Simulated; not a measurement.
# Atoms in LuHg

LuHg, cubic, space group Pm3̄m (No. 221), with a = 3.590 Å. This is the relaxed structure, by PBEsol.

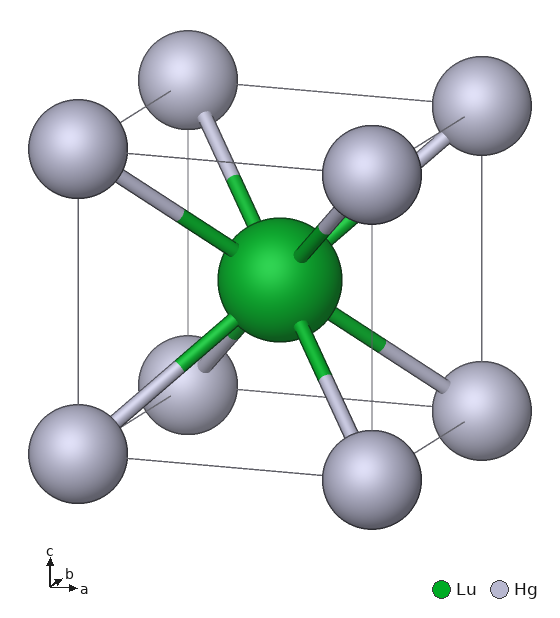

Thin lines mark the conventional cell.

Around each Lu lie eight Hg and six Lu, eight at 3.11 Å and six at 3.59 Å. Around each Hg lie eight Lu, at the corners of a regular cube, 3.11 Å away.

With 1 formula unit in a cell of 46.3 Å³ the density is 13.48 g/cm³.

Measured cost: 8.3 s on 4 threads of Arm Neoverse V2, shared host (cell relaxation, PBEsol, LuHg, 2 atoms, k-mesh 12×12×12, cutoff 420 eV).
